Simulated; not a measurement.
Single-point calculation, with input and output: MoSi2

MoSi2 (I4/mmm, 6 atoms in the cell), computed with DFT, PBEsol, plane waves, PAW, Ueff = 6 eV on Mo d, no spin polarisation.

The structure derives from an entry of the Crystallography Open Database. Figures and captions count atoms from 1; the log counts them from 0 in places.

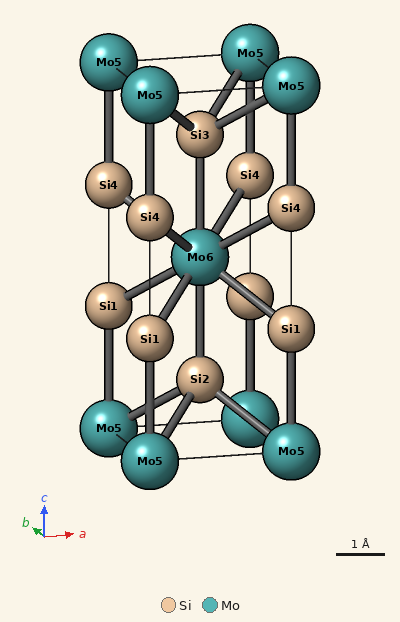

The structure as given in the input (ball-and-stick view of the cell of the calculation, seen slightly off an axis; atoms are numbered from 1 in the order of the input).

Input
```yaml
crystal:
  lattice:
    - [3.120341942, 0.0, 0.0]
    - [0.0, 3.120341942, 0.0]
    - [0.0, 0.0, 7.972799085]
  atoms:
    - { symbol: Si, position: [0.0, 0.0, 0.3345436844] }
    - { symbol: Si, position: [0.5, 0.5, 0.1654563156] }
    - { symbol: Si, position: [0.5, 0.5, 0.8345436844] }
    - { symbol: Si, position: [0.0, 0.0, 0.6654563156] }
    - { symbol: Mo, position: [0.0, 0.0, 0.0] }
    - { symbol: Mo, position: [0.5, 0.5, 0.5] }
basis:
  ecutwfc: 420
kpoints:
  mp_grid: { grid: [12, 12, 6] }
hamiltonian:
  xc: pbesol
  hubbard: { sites: [{ species: Mo, l: d, u_eff: 6.0 }], double_counting: fll }
scf:
  occupations: { method: fermi_dirac, width: 0.15 }
output:
  forces: true
  eigenvalues: true
  stress: true
```

Machine: 1 thread of Arm Neoverse V2, 112 GiB of memory available, shared host.

Launch command:
```bash
dft run input.yaml --threads 1 --pin off --max-ram 2560MiB --backend cpu --events-out ev --progress --plain --runs-dir out
```

The program's output
```
Si: projections on atomic orbitals take those of the free atom [Ne] 3s2 3p2, of charge +0.00 (hamiltonian.pseudopotentials.projection_atoms); the dataset's partial waves leave at most 6.1e-8 of an orbital's norm unspanned inside its sphere
Mo: projections on atomic orbitals take those of the free atom [Ar 3d10] 4s2 4p6 4d5 5s1, of charge +0.00 (hamiltonian.pseudopotentials.projection_atoms); the dataset's partial waves leave at most 6.0e-6 of an orbital's norm unspanned inside its sphere
band count auto-derived: 29 (N_el = 44.0; filled up to band 22; 28 by the electrons, moments and atoms)
Engine: dft, aarch64-unknown-linux-gnu
Pseudopotentials: kind: paw
Pseudopotential: Si, paw, valence charge 4, recommended cutoff 420 eV (normal), Si.paw
Pseudopotential: Mo, paw, valence charge 14, recommended cutoff 420 eV (normal), Mo.paw
Functional definition: PBEsol
  exchange = pbesol_x
  correlation = pbesol_c
Crystal: 6 atoms, lattice volume = 77.627 Å³
Basis set: ecut = 420 eV, 1523 PW (Γ), exchange–correlation on 48×48×108 points (8 copies of the dense FFT grid, shifted against one another)
Bands: 29, of which v1, the nominal top of the filled ones, is band 22 counted from 1 (21 counted from 0)
Symmetry: 32 space group operations
Space group: I4/mmm (ITA 139), of the structure as read, at distance tolerance 4.3e-5 Å
k-points: 112 of 864
Non-local potential: Si, projectors of the file, l = 0: 2, l = 1: 2, l = 2: 2
Non-local potential: Mo, projectors of the file, l = 0: 3, l = 1: 2, l = 2: 2, l = 3: 1
PAW form: soft (Blöchl's): semilocal exchange-correlation on the pseudo side does not see the compensation charge
PAW frozen core: Si, regenerated for the run's functional, and the local potential with it (the file was generated under x = pbe(κ = 0.804, μ = 0.2195149727645171), c = pbe(β = 0.06672455060314922))
PAW frozen core: Mo, regenerated for the run's functional, and the local potential with it (the file was generated under x = pbe(κ = 0.804, μ = 0.2195149727645171), c = pbe(β = 0.06672455060314922))
PAW one-centre angular grid: Si, 110 points (default); XC on 64 Gauss nodes
PAW one-centre angular grid: Mo, 590 points (default); XC on 64 Gauss nodes
Initial density: superposition of atomic densities (chi_scale 0.1, normalization cell, long waves of neutral atoms under a Hubbard term (reshape's long-wave potential 0.00 eV rms, cloud 2.65 Å wide))
Initial wavefunctions: pseudopotential atomic-orbital guess
Functional: x = pbesol(κ = 0.804, μ = 0.12345679012345678), c = pbesol(β = 0.046)
SCF iter   1: F=—  HF=-12271.855242 eV  |F-HF|=—  |Δ(HF+E_count)|=         —  Δρ=9.35e-2  dr2=1.00e1  ethr=3.10e-3  ⟨swp⟩=6.3  Hψ=15264  notcnv=0
preconditioner: auto → Kerker (q_TF=auto, 2.482 Å⁻¹)  [metal: Δε(μ)=0.041 eV  Ē_g=8.073 eV  σ=0.150 eV  W_gap=0.07  n_scr=18 (ndim 8)  ℏωp=22.3 eV  f_vac=0.000  D(μ)=1.44/eV (n_scr^D=4)]
SCF iter   2: F=—  HF=-12269.697759 eV  |F-HF|=—  |Δ(HF+E_count)|=    2.16e0  Δρ=3.20e-2  dr2=5.44e-1  ethr=3.10e-3  ⟨swp⟩=3.0  Hψ=7716  notcnv=0  defer=1
SCF iter   3: F=—  HF=-12270.049471 eV  |F-HF|=—  |Δ(HF+E_count)|=   3.52e-1  Δρ=1.94e-2  dr2=3.70e-1  ethr=1.24e-3  ⟨swp⟩=2.1  Hψ=5263  notcnv=0
SCF iter   4: F=—  HF=-12270.109716 eV  |F-HF|=—  |Δ(HF+E_count)|=   6.02e-2  Δρ=7.89e-3  dr2=2.96e-2  ethr=8.40e-4  ⟨swp⟩=2.5  Hψ=5580  notcnv=0
SCF iter   5: F=—  HF=-12270.133217 eV  |F-HF|=—  |Δ(HF+E_count)|=   2.35e-2  Δρ=2.40e-3  dr2=2.56e-3  ethr=6.72e-5  ⟨swp⟩=2.1  Hψ=4805  notcnv=0
SCF iter   6: F=—  HF=-12270.135664 eV  |F-HF|=—  |Δ(HF+E_count)|=   2.45e-3  Δρ=3.99e-4  dr2=5.94e-5  ethr=5.82e-6  ⟨swp⟩=2.1  Hψ=4741  notcnv=0
SCF iter   7: F=—  HF=-12270.135751 eV  |F-HF|=—  |Δ(HF+E_count)|=   8.67e-5  Δρ=4.72e-5  dr2=1.05e-6  ethr=1.35e-7  ⟨swp⟩=2.1  Hψ=4894  notcnv=0
SCF iter   8: F=-12270.135752 eV  HF=-12270.135752 eV  |F-HF|=3.81e-8  |Δ(HF+E_count)|=   1.34e-6  Δρ=8.42e-6  dr2=7.04e-8  ethr=2.27e-10  ⟨swp⟩=7.2  Hψ=15392  notcnv=0
SCF 1 converged in 8 iterations: F = -12270.135752 eV  dr2 = 7.04e-8
  greatest PAW one-centre occupation: 0.999 electrons in one spin orbital (limit 2), on the Mo atom at site 5 (counted from 0), in its partial waves of l = 0
```

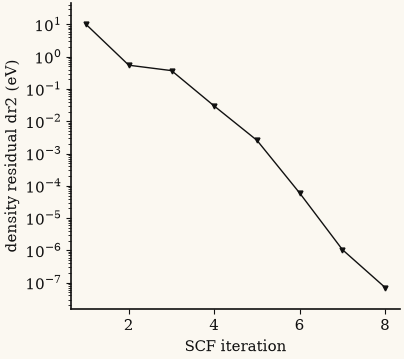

Convergence of the self-consistent field: density residual dr2 against the SCF iteration. The residual falls at every step.

```
SCF converged after 8 iterations
Free energy (F): -12270.135752 eV
Harris-Foulkes:  -12270.135752 eV  (|F-HF|=3.81e-8)
Internal energy: -12270.111986 eV  (E = F + TS)
E sigma→0 (E₀):  -12270.123869 eV
Entropy (-TS):   -0.023766 eV (-3.961 meV/atom)
Fermi energy:    16.424301 eV
--- Per-component energies (eV) ---
  E_band       = -66.318793
  E_kinetic    = 1071.554016
  E_local      = -2279.595810  (includes V_loc(G=0)·N_el)
  E_nonlocal   = 391.446526
  E_hartree    = 859.991911
  E_xc         = -595.897884
  E_vxc        = -660.687581  (∫ρ·V_xc dr)
  E_hubbard    = 14.002043  (on-site DFT+U / exact-exchange correction)
  E_vhub       = -6.970173  (the Hubbard potential's part of the band-sum identity)
  E_paw        = -8284.686641  (= ΣΔE_a)
  E_vpaw       = -302.035609  (= ΣTr[D̂ρ^β])
  E_aug_tail   = 0.000062  (compensation charges beyond the density's cutoff)
  E_ewald      = -3447.471050
  E_core_change = 0.544841  (= ΣΔE_core)
  E_smearing   = -0.023766  (= −TS)
  E_closure    = -0.000000  (closes the sum)
  Σ components = -12270.135752   (vs F -12270.135752, Δ=0.00e0)
--- Forces (eV/Å), atoms counted from 1 ---
  atom   1  Si    -0.00000000     0.00000000     0.46429535
  atom   2  Si     0.00000000     0.00000000    -0.46429535
  atom   3  Si    -0.00000000     0.00000000     0.46429535
  atom   4  Si     0.00000000     0.00000000    -0.46429535
  atom   5  Mo     0.00000000    -0.00000000    -0.00000000
  atom   6  Mo     0.00000000    -0.00000000    -0.00000000
  max |Σ_I F_I| component: 1.11e-16 eV/Å
--- Stress (GPa, compression-positive) ---
        9.490813      -0.000000       0.000000
       -0.000000       9.490813       0.000000
        0.000000       0.000000      -7.257031
  P = ⅓ Tr σ = 3.9082 GPa (39.082 kbar)
--- Band table (eV; the first three rows and the last of 112) ---
  k-point 0: bands = ["-43.5342", "-43.5334", "-17.8559", "-17.8293", "-17.6255", "-17.6255", "-17.6240", "-17.6240", "2.7775", "4.5021", "6.3456", "10.0007", "12.6465", "13.3201", "13.6118", "13.6118", "13.7981", "14.4778", "15.3593", "15.3593", "16.3180", "16.3180", "16.4773", "16.5905", "19.5533", "20.1127", "20.5561", "20.5561", "20.6518"]
  k-point 1: bands = ["-43.5341", "-43.5334", "-17.8541", "-17.8311", "-17.6254", "-17.6254", "-17.6241", "-17.6241", "2.8488", "4.2701", "6.6537", "9.6648", "12.9674", "13.3477", "13.6740", "13.6740", "13.7605", "14.4810", "15.0441", "15.0441", "16.4847", "16.5827", "16.7209", "16.7209", "19.5184", "19.6903", "19.9689", "20.0054", "20.0054"]
  k-point 2: bands = ["-43.5340", "-43.5336", "-17.8492", "-17.8360", "-17.6251", "-17.6251", "-17.6244", "-17.6244", "3.0589", "3.8237", "7.3263", "8.9431", "13.4257", "13.6038", "13.6627", "13.8590", "13.8590", "14.4262", "14.5692", "14.5692", "16.5050", "16.5616", "17.4557", "17.4557", "18.9125", "19.1336", "19.1539", "19.1539", "20.0813"]
  k-point 111: bands = ["-43.4819", "-43.4819", "-17.9141", "-17.9141", "-17.9141", "-17.9141", "-17.7589", "-17.7589", "7.0560", "7.0560", "9.8067", "9.8067", "9.8067", "9.8067", "10.4209", "10.4209", "13.5873", "13.5873", "14.0940", "14.0940", "14.0940", "14.0940", "16.8850", "16.8850", "19.8863", "19.8863", "20.3239", "20.3239", "20.3239"]
Occupation matrices written to [file]
```

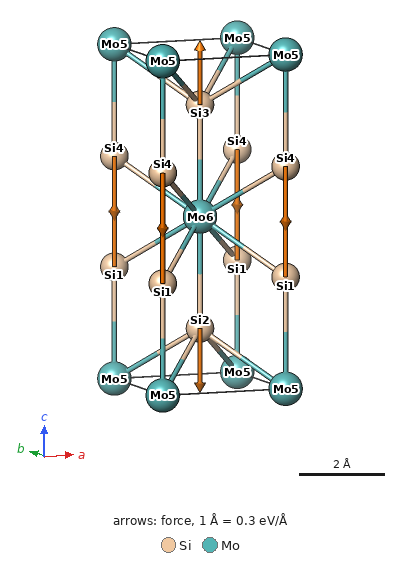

Forces on the atoms as orange arrows (ball-and-stick view of the cell of the calculation, seen slightly off an axis; atoms are numbered from 1 in the order of the input). The largest act on all 4 Si atoms (0.46 eV/Å). The geometry is not a stationary point of this energy.

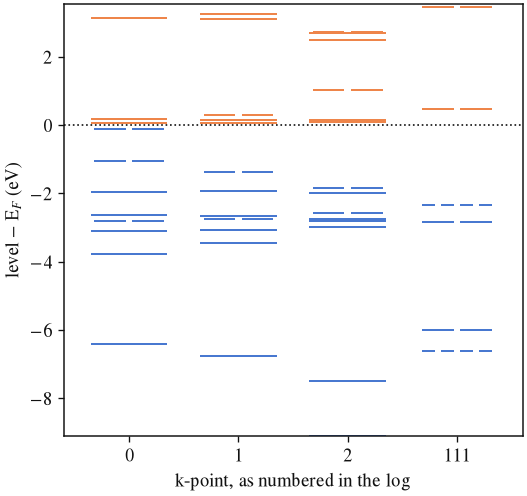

Kohn–Sham levels near the Fermi level (dotted) at the few k-points that the log prints; levels within 0.02 eV of each other stand side by side. The system is metallic on the full mesh.

Key numbers

| quantity | value |
| --- | --- |
| outcome | converged |
| space group (tolerance 0.01 Å) | I4/mmm (139) |
| electrons treated | 44 |
| free energy | −12270.1358 eV |
| Fermi energy | 16.424 eV |
| gap on the k-point mesh | none (metallic) |
| pressure | 3.91 GPa |
| largest force (length of the vector) | 0.464 eV/Å |
| wall time | 19 s |
| peak memory | 0.65 GiB |

Settings chosen away from the usual ones: scf.occupations.method set to fermi_dirac (from gaussian); scf.occupations.width set to 0.15 (from 0.1); hamiltonian.xc set to pbesol (from pbe); hamiltonian.hubbard set to {"sites": [{"species": "Mo", "l": "d", "u_eff": 6.0}], "double_counting": "fll"}.
